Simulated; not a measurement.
# ZnBr₂: Seebeck coefficient against doping

ZnBr₂ (space group R3̄m, No. 166); a = 3.716 Å and c = 19.596 Å. The bands were computed in the unnamed code with r²SCAN on 12 × 12 × 6 k-points. The Boltzmann equation is solved for rigid bands with a constant relaxation time τ. The cell was relaxed with PBEsol.

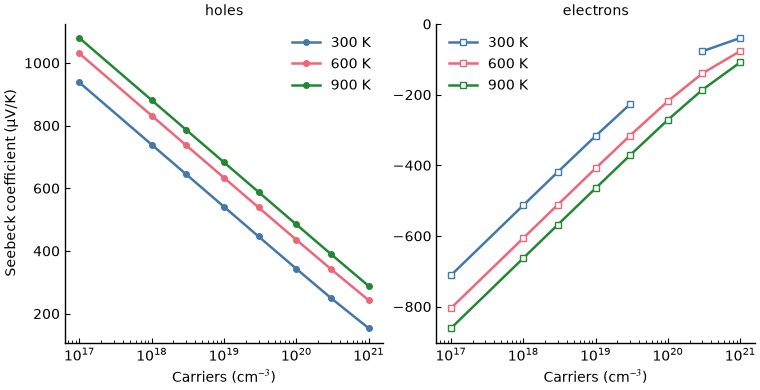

With 3 × 10¹⁹ carriers per cm³ at 300 K, holes give 446 µV/K and electrons −227 µV/K. The larger value goes with the band edge that holds more states: the density-of-states masses at 300 K are 7.4 m_e for holes and 1.2 m_e for electrons, all valleys counted. Between 10¹⁸ and 10¹⁹ cm⁻³ |S| of holes falls by 198 µV/K, close to (k_B/e) ln 10 = 198 µV/K, the step per tenfold doping when carriers are few enough for Boltzmann statistics. At every doping shown |S| is larger at 900 K than at 300 K. Points that the mesh of k-points doesn't resolve are missing. The bands have no spin–orbit coupling, which in a crystal with Br shifts and splits the band edges somewhat. The structure is taken as given: this run doesn't tell whether it is the form that the compound takes at room conditions.

Measured cost of this study's runs, whether or not they are used above (unnamed code, r2SCAN, ZnBr2, 3 atoms, k-mesh 8×8×4, cutoff 500 eV), all on 2 threads of Arm Neoverse V2, shared host:

| run | dense mesh | runs | wall time |
| --- | --- | --- | --- |
| SCF | – | 1 | 7.1 s |
| SCF, dense-mesh levels and bands, from a saved state | 12×12×6 | 1 | 16 s |
| SCF and states at listed k-points, from a saved state | – | 3 | 6.5 to 16 s each |
